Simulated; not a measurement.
# Single-point calculation of C2H4AlF

The run: single-point calculation of C2H4AlF. Method and program: RKS B3LYP-D4/def2-TZVPP.

The geometry is a minimum found at another level. The geometry comes from this level: PBE0-D4/def2-TZVP.

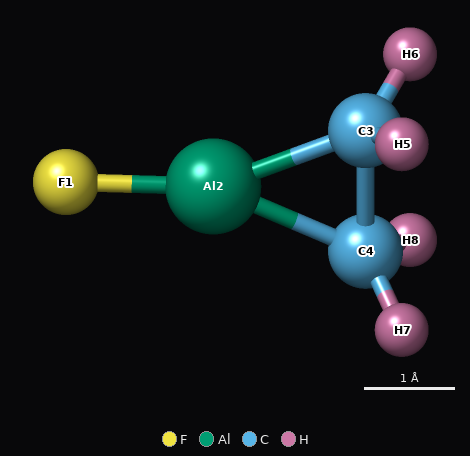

*The input geometry (ball-and-stick view, seen at a tilt; atoms are numbered from 1 in the order of the input). Sticks mark near contacts.*

Bond lengths as drawn: Al–C 1.88 Å, Al–F 1.64 Å, C–C 1.63 Å and C–H 1.09 Å.

The input
```yaml
crystal:
  periodic: [false, false, false]
  atoms:
    - {symbol: F, position_ang: [0.444740, -1.075061, 2.694380]}
    - {symbol: Al, position_ang: [0.196461, -0.473718, 1.186883]}
    - {symbol: C, position_ang: [0.181192, 0.882284, -0.118492]}
    - {symbol: C, position_ang: [-0.303784, -0.585944, -0.624235]}
    - {symbol: H, position_ang: [1.081501, 1.241159, -0.614982]}
    - {symbol: H, position_ang: [-0.595015, 1.643900, -0.176160]}
    - {symbol: H, position_ang: [0.335865, -1.017631, -1.392586]}
    - {symbol: H, position_ang: [-1.340958, -0.614989, -0.954808]}
basis:
  gaussian: {orbitals: def2-TZVPP}
hamiltonian: {xc: {name: B3LYP}, dispersion: d4}
```

Hardware: 2 threads of Arm Neoverse V1, 23 GiB of memory available, shared host.

Command:
```bash
dft run in.yaml --threads 2 --pin off --events-out ev --progress --plain --max-ram 4352MiB
```

Output
```
Functional definition: B3LYP
  name "B3LYP"
  cite "Stephens, Devlin, Chabalowski & Frisch, J. Phys. Chem. 98, 11623 (1994) doi:10.1021/j100096a001"
  cite "Becke, Phys. Rev. A 38, 3098 (1988) doi:10.1103/PhysRevA.38.3098"
  cite "Lee, Yang & Parr, Phys. Rev. B 37, 785 (1988) doi:10.1103/PhysRevB.37.785"
  cite "Vosko, Wilk & Nusair, Can. J. Phys. 58, 1200 (1980) doi:10.1139/p80-159"
  parameter a0 = 0.2
  parameter ax = 0.72
  parameter ac = 0.81
  exchange = (1 - a0 - ax)*slater_x + ax*b88_x + a0*exact_x
  correlation = (1 - ac)*vwn_rpa_c + ac*lyp_c
1045 factors; their error is unknown
mean field evaluation 1: about -11442.0971 eV, gradient 8.0e1 eV
mean field evaluation 2: about -11411.5620 eV, gradient 1.3e2 eV
mean field evaluation 4: about -11456.0256 eV, gradient 1.3e1 eV
mean field evaluation 8: about -11456.2829 eV, gradient 4.1e-1 eV
mean field -11456.28317443 eV, -421.0106413126 hartree, gradient 4.4e-5 eV, S^2 0.000000; 0 other end points of the search recorded, 0 dependent functions left out
reference -11456.28343386 eV, -421.0106508467 hartree; 19, 19 occupied and 172, 172 virtual orbitals, 1045 factors
Total energy: -11456.48198257 eV, -421.0179473770 hartree
```

Key numbers

```tsv
quantity	value
outcome	converged
total energy	−11456.4820 eV
mean-field energy	−11456.2834 eV
dispersion energy	−0.1985 eV
SCF solution under orbital rotations	stable
wall time	2.6 s (CPU time 5 s)
peak memory	0.39 GiB
```
